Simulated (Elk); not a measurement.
# BaFeO3: moments or none

Wanted: the moments of BaFeO3 and the energy gained by spin polarisation.

Calculated with Elk 11.2.3 (patched build); PBE; all-electron APW+lo, Dirac cores, scalar-relativistic bands.

The database entry behind the starting cell differs from later determinations by our own check (an axis about 1.3 % long against later determinations), so it need not match the best structure at ambient conditions.

## 1. The structure

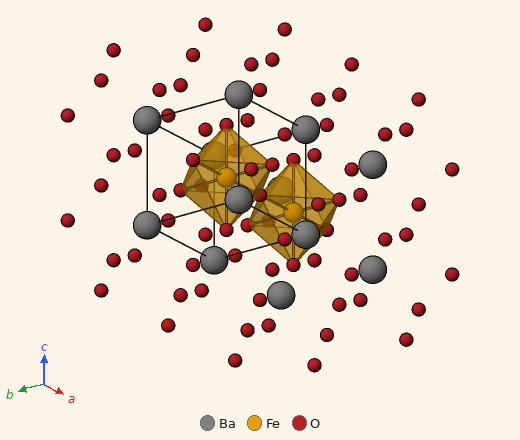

The starting structure, seen from a free direction (barium grey, iron orange, oxygen red). 2×1×1 cells are drawn. Some periodic images of atoms are drawn too.

## 2. Run 1 (ferro +)

Parallel moments need no larger cell; this start tests for a ferromagnetic state only.

The last three numbers of an atom's line are a seed field in its sphere. It points against the wanted moment and shrinks by the factor reducebf each loop.

File elk.in:

```
tasks
  0
  33
  73

xctype
  20

reducebf
  0.6

epsengy
  1e-05

maxscl
  100

rgkmax
  7.0

nempty
  12

swidth
  0.003

lmaxi
  3

spinpol
  .true.

sppath
  './'

avec
  7.59669902100 0.00000000000 0.00000000000
  0.00000000000 7.59669902100 0.00000000000
  0.00000000000 0.00000000000 7.59669902100

atoms
  3
  'Ba.in'
  1
  0.0000000000 0.0000000000 0.0000000000   0.000000 0.000000 0.000000
  'Fe.in'
  1
  0.5000000000 0.5000000000 0.5000000000   0.000000 0.000000 -0.300000
  'O.in'
  3
  0.5000000000 0.5000000000 0.0000000000   0.000000 0.000000 0.000000
  0.0000000000 0.5000000000 0.5000000000   0.000000 0.000000 0.000000
  0.5000000000 0.0000000000 0.5000000000   0.000000 0.000000 0.000000

ngridk
  6 6 6

plot3d
  0 0 0
  1 0 0
  0 1 0
  0 0 1
  21 21 21
```

On the command line:

```
$ OMP_NUM_THREADS=4 elk
```

Numbers of over 12 decimals in the logs are rounded to 6 here.

The log of the run:

```text
┌─────────────────────────┐
│ Elk code version 11.2.3 │
└─────────────────────────┘

All units are atomic (Hartree, Bohr, etc.)

┌─────────────────────────────────────────────────┐
│ Ground-state run starting from atomic densities │
└─────────────────────────────────────────────────┘

Lattice vectors :
   7.596699021       0.000000000       0.000000000
   0.000000000       7.596699021       0.000000000
   0.000000000       0.000000000       7.596699021

Reciprocal lattice vectors :
  0.8270941484       0.000000000       0.000000000
   0.000000000      0.8270941484       0.000000000
   0.000000000       0.000000000      0.8270941484

Unit cell volume      :    438.4042548
Brillouin zone volume :   0.5658024774

Muffin-tin inner radius fraction :   0.1000000000E-01

Nuclei treated as point charges

Species : 1 (Ba)
 parameters loaded from : Ba.in
 name : barium
 nuclear charge    :   -56.00000000
 electronic charge :    56.00000000
 atomic mass :    250331.8071
 muffin-tin radius :    2.800000000
 number of radial points in muffin-tin :   1393
 inner part over the whole radius :   0.9950032293E-02
 number on inner part of muffin-tin    :    996
 approximate nuclear radius :   0.9171481901E-04
 number of mesh points to nuclear radius :    504
 atomic positions (lattice), magnetic fields (Cartesian) :
  1 :   0.00000000  0.00000000  0.00000000    0.00000000  0.00000000  0.00000000

Species : 2 (Fe)
 parameters loaded from : Fe.in
 name : iron
 nuclear charge    :   -26.00000000
 electronic charge :    26.00000000
 atomic mass :    101799.2075
 muffin-tin radius :    2.141914006
 number of radial points in muffin-tin :    993
 inner part over the whole radius :   0.9919286542E-02
 number on inner part of muffin-tin    :    698
 approximate nuclear radius :   0.7160107270E-04
 number of mesh points to nuclear radius :    334
 atomic positions (lattice), magnetic fields (Cartesian) :
  1 :   0.50000000  0.50000000  0.50000000    0.00000000  0.00000000 -0.30000000

Species : 3 (O)
 parameters loaded from : O.in
 name : oxygen
 nuclear charge    :   -8.000000000
 electronic charge :    8.000000000
 atomic mass :    29165.12205
 muffin-tin radius :    1.606435505
 number of radial points in muffin-tin :    593
 inner part over the whole radius :   0.9821042156E-02
 number on inner part of muffin-tin    :    406
 approximate nuclear radius :   0.5115538663E-04
 number of mesh points to nuclear radius :    174
 atomic positions (lattice), magnetic fields (Cartesian) :
  1 :   0.50000000  0.50000000  0.00000000    0.00000000  0.00000000  0.00000000
  2 :   0.00000000  0.50000000  0.50000000    0.00000000  0.00000000  0.00000000
  3 :   0.50000000  0.00000000  0.50000000    0.00000000  0.00000000  0.00000000

Total number of atoms per unit cell :    5
Total muffin-tin volume :    185.2095994
 ratio of muffin-tin to unit cell volume :   0.4224630518

Spin treatment :
 spin-polarised
 global magnetic field (Cartesian) :    0.000000000       0.000000000       0.000000000
 collinear magnetisation in z-direction

Number of Bravais lattice symmetries :   48
Number of crystal symmetries         :   48
Crystal has inversion symmetry
Real symmetric eigensolver will be used

k-point grid :      6     6     6
k-point offset :    0.000000000       0.000000000       0.000000000
k-point set is reduced with full crystal symmetry group
Total number of k-points :       20

Muffin-tin radius times maximum |G+k| :    7.000000000
 using average radius
Maximum |G+k| for APW functions       :    3.585617181
Maximum (1/2)|G+k|²                   :    6.428325284
Maximum |G| for potential and density :    12.00000000
Constant for pseudocharge density :    8
 order of it for each species :   15  15  15
 order of it for pair densities of each species (exact exchange by exxq0 0: 15) :   15  12   5
Radial integration step length :    1

G-vector grid sizes :     30    30    30
Number of G-vectors :    12893

Maximum angular momentum used for
 APW functions            :    8
 outer part of muffin-tin :    6
 inner part of muffin-tin :    3

Total nuclear charge    :   -106.0000000
Total core charge       :    52.00000000
Total valence charge    :    54.00000000
Total excess charge     :    0.000000000
Total electronic charge :    106.0000000

Effective Wigner radius, rₛ :   0.9957724243

Number of empty states         :     60
Total number of valence states :    176
Total number of core states    :     52

Third-order local-orbitals added for an l without core states : T
Total number of local-orbitals :     65

Exchange-correlation functional :     20     0     0
 Perdew-Burke-Ernzerhof, Phys. Rev. Lett. 77, 3865 (1996)
 gradient requirement :    1
 generalised gradient approximation (GGA)

Smearing type :    3
 Fermi-Dirac
Smearing width :   0.3000000000E-02
Effective electronic temperature (K) :    947.3250744

Mixing type :    3
 Broyden mixing, J. Phys. A: Math. Gen. 17, L317 (1984)

Kohn-Sham potential initialised from atomic data

┌──────────────────────────────┐
│ Self-consistent loop started │
└──────────────────────────────┘

┌─────────────────┐
│ Loop number : 1 │
└─────────────────┘

Energies :
 Fermi                       :     0.142541
 sum of occupied eigenvalues :     -5867.5843050207
 electron kinetic            :      10197.286118541
 core electron kinetic       :      9748.5345756472
 Coulomb                     :     -19556.095677615
 Coulomb potential           :     -15703.211872753
 nuclear-nuclear             :     -1027.0915150280
 electron-nuclear            :     -21375.637081662
 Hartree                     :      2846.6329190748
 Madelung                    :     -11704.489741239
 xc potential                :     -361.47023246570
 xc effective B-field        :    -0.284030
 external B-field            :      0.000000
 exchange                    :     -274.71640771727
 correlation                 :     -5.050162
 electron entropic           :    -0.71378597803610E-03
 total energy                :     -9638.5768422716
 (external B-field energy excluded from total)

Density of states at Fermi energy :    22.56501933
 (states/Hartree/unit cell)

Estimated indirect band gap :   0.7183082882E-02
 from k-point 16 to k-point 4
Estimated direct band gap   :   0.1134666373E-01
 at k-point 3

Charges :
 core                        :    52.00000000
 valence                     :    54.00000000
 interstitial                :    6.612128052
 muffin-tins (core leakage)
  species : 1 (Ba)
   atom 1                    :    53.61484325     (  0.5191472809E-05)
  species : 2 (Fe)
   atom 1                    :    22.87541659     ( -0.2192826773E-06)
  species : 3 (O)
[...]
species : 2 (Fe)
   atom 1                    :    3.596634067
  species : 3 (O)
   atom 1                    :   0.5172850947E-01
   atom 2                    :   0.5172850947E-01
   atom 3                    :   0.5172850947E-01
 total in muffin-tins        :    3.759754330
 total moment                :    3.978252022

┌─────────────────┐
│ Loop number : 2 │
└─────────────────┘

Energies :
 Fermi                       :     0.138580
 sum of occupied eigenvalues :     -5867.5974191276
 electron kinetic            :      10195.411873895
 core electron kinetic       :      9747.2951170190
 Coulomb                     :     -19556.375015409
 Coulomb potential           :     -15702.940092242
 nuclear-nuclear             :     -1027.0915150280
 electron-nuclear            :     -21376.463231521
 Hartree                     :      2847.1797311396
 Madelung                    :     -11704.904969289
 xc potential                :     -359.87824590165
 xc effective B-field        :    -0.284139
 external B-field            :      0.000000
 exchange                    :     -274.72076668883
 correlation                 :     -5.051005
 electron entropic           :    -0.69879522717415E-03
 total energy                :     -9640.7356123730
 (external B-field energy excluded from total)

Density of states at Fermi energy :    22.03867643
 (states/Hartree/unit cell)

Estimated indirect band gap :   0.7227843927E-02
 from k-point 16 to k-point 4
Estimated direct band gap   :   0.1144551183E-01
 at k-point 3

Charges :
 core                        :    52.00000000
 valence                     :    54.00000000
 interstitial                :    6.623708572
 muffin-tins (core leakage)
  species : 1 (Ba)
   atom 1                    :    53.61888289     (  0.5188756241E-05)
  species : 2 (Fe)
   atom 1                    :    22.91641509     ( -0.2192825228E-06)
  species : 3 (O)
   atom 1                    :    7.613664481     ( -0.1718989528E-06)
   atom 2                    :    7.613664481     ( -0.1718989528E-06)
   atom 3                    :    7.613664481     ( -0.1718989528E-06)
 total in muffin-tins        :    99.37629143
 total calculated charge     :    105.9995463
 total charge                :    106.0000000
 error                       :   0.4536949996E-03

Moments :
 interstitial                :   0.2135316859
 muffin-tins
  species : 1 (Ba)
   atom 1                    :   0.7966489099E-02
  species : 2 (Fe)
   atom 1                    :    3.597916159
  species : 3 (O)
   atom 1                    :   0.5303710538E-01
   atom 2                    :   0.5303710538E-01
   atom 3                    :   0.5303710538E-01
 total in muffin-tins        :    3.764993965
 total moment                :    3.978525651

RMS change in Kohn-Sham potential (target) :    2.708637076     (  0.1000000000E-05)
Absolute change in total energy (target)   :    2.158770101     (  0.1000000000E-04)

[... loops 3 to 19 left out ...]

┌──────────────────┐
│ Loop number : 20 │
└──────────────────┘

Energies :
 Fermi                       :     0.243822
 sum of occupied eigenvalues :     -5853.5332787511
 electron kinetic            :      10203.406854977
 core electron kinetic       :      9748.0547380044
 Coulomb                     :     -19561.564598311
 Coulomb potential           :     -15692.338957561
 nuclear-nuclear             :     -1027.0915150280
 electron-nuclear            :     -21397.113672378
 Hartree                     :      2862.6405890955
 Madelung                    :     -11715.395119530
 xc potential                :     -364.38369029244
 xc effective B-field        :    -0.217486
 external B-field            :      0.000000
 exchange                    :     -274.81706882641
 correlation                 :     -5.077900
 electron entropic           :    -0.10585283249586E-02
 total energy                :     -9638.0537702388
 (external B-field energy excluded from total)

Density of states at Fermi energy :    34.52987428
 (states/Hartree/unit cell)

Estimated indirect band gap :   0.1150435071E-01
 from k-point 4 to k-point 7
Estimated direct band gap   :   0.1600702445E-01
 at k-point 5

Charges :
 core                        :    52.00000000
 valence                     :    54.00000000
 interstitial                :    6.799056307
 muffin-tins (core leakage)
  species : 1 (Ba)
   atom 1                    :    53.76126368     (  0.5076046712E-05)
  species : 2 (Fe)
   atom 1                    :    24.15550484     ( -0.2192832920E-06)
  species : 3 (O)
   atom 1                    :    7.094725056     ( -0.1695627603E-06)
   atom 2                    :    7.094725056     ( -0.1695627603E-06)
   atom 3                    :    7.094725056     ( -0.1695627603E-06)
 total in muffin-tins        :    99.20094369
 total calculated charge     :    105.9996863
 total charge                :    106.0000000
 error                       :   0.3136886197E-03

Moments :
 interstitial                :   0.1573644701
 muffin-tins
  species : 1 (Ba)
   atom 1                    :   0.1626835449E-01
  species : 2 (Fe)
   atom 1                    :    3.162904704
  species : 3 (O)
   atom 1                    :   0.1713384763
   atom 2                    :   0.1713384763
   atom 3                    :   0.1713384763
 total in muffin-tins        :    3.693188488
 total moment                :    3.850552958

RMS change in Kohn-Sham potential (target) :   0.1452478440E-06 (  0.1000000000E-05)
Absolute change in total energy (target)   :   0.4037059625E-05 (  0.1000000000E-04)

Convergence targets achieved

┌──────────────────┐
│ Loop number : 21 │
└──────────────────┘

Energies :
 Fermi                       :     0.243822
 sum of occupied eigenvalues :     -5853.5332758445
 electron kinetic            :      10203.406852109
 core electron kinetic       :      9748.0547367224
 Coulomb                     :     -19561.564594469
 Coulomb potential           :     -15692.338957997
 nuclear-nuclear             :     -1027.0915150280
 electron-nuclear            :     -21397.113664390
 Hartree                     :      2862.6405849491
 Madelung                    :     -11715.395115471
 xc potential                :     -364.38368516456
 xc effective B-field        :    -0.217485
 external B-field            :      0.000000
 exchange                    :     -274.81706802157
 correlation                 :     -5.077900
 electron entropic           :    -0.10585300548436E-02
 total energy                :     -9638.0537685086
 (external B-field energy excluded from total)

Density of states at Fermi energy :    34.52991262
 (states/Hartree/unit cell)

Estimated indirect band gap :   0.1150378790E-01
 from k-point 4 to k-point 7
Estimated direct band gap   :   0.1600683971E-01
 at k-point 5

Charges :
 core                        :    52.00000000
 valence                     :    54.00000000
 interstitial                :    6.799056016
 muffin-tins (core leakage)
  species : 1 (Ba)
   atom 1                    :    53.76126364     (  0.5076048204E-05)
  species : 2 (Fe)
   atom 1                    :    24.15550503     ( -0.2192831712E-06)
  species : 3 (O)
   atom 1                    :    7.094725104     ( -0.1695634073E-06)
   atom 2                    :    7.094725104     ( -0.1695634073E-06)
   atom 3                    :    7.094725104     ( -0.1695634073E-06)
 total in muffin-tins        :    99.20094398
 total calculated charge     :    105.9996863
 total charge                :    106.0000000
 error                       :   0.3136887881E-03

Moments :
 interstitial                :   0.1573642850
 muffin-tins
  species : 1 (Ba)
   atom 1                    :   0.1626825819E-01
  species : 2 (Fe)
   atom 1                    :    3.162895703
  species : 3 (O)
   atom 1                    :   0.1713403407
   atom 2                    :   0.1713403407
   atom 3                    :   0.1713403407
 total in muffin-tins        :    3.693184983
 total moment                :    3.850549268

┌──────────────────────────────┐
│ Self-consistent loop stopped │
└──────────────────────────────┘

Wrote STATE.OUT
```

Elapsed: 3.5 min, on 4 threads of Arm Neoverse N1, shared host; peak memory 0.5 GiB; 14 min of CPU time.

Spin moment in the muffin-tin sphere by atom:

```csv
atom,spin moment in the muffin-tin sphere (μB)
Ba1,0.02
Fe2,3.16
O3,0.17
O4,0.17
O5,0.17
```

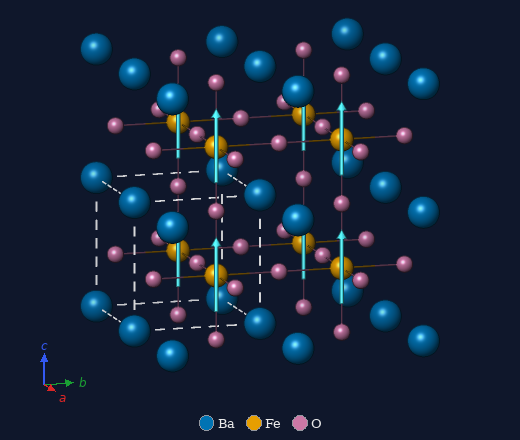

Spin moment in the muffin-tin sphere as arrows, the longest 3.16 μB. Up and down stand for the sign. Arrows give size and sign along the axis of quantisation, drawn up and down the page. 2×2×2 cells are drawn. Some periodic images of atoms are drawn too.

Numbers from this step:

- density of states at the Fermi level: 1.269 states/eV/cell
- moment between the spheres: 0.1574 μB
- magnetization: 3.851 μB
- final state: ferromagnetic

After 21 cycles the largest moment stands at 3.16 μB.

(Part 1 of 3 ends here.)

[Logs and program files are shortened in this print: banners, set-up blocks, solver, clock and traceback lines can be left out without a mark of their own.]

[Logs are printed without paths, hosts, clocks, repeated set-up lines and the standing remarks that a program may print on its own settings, such as how far it seeks lower states.]

[Hosts, paths, dates, database ids (printed as entryN), source tags and the programs' standing remarks are cut or masked in the printed files.]

[Where a cell is said to come from a database of computed structures, the database is the Materials Project.]
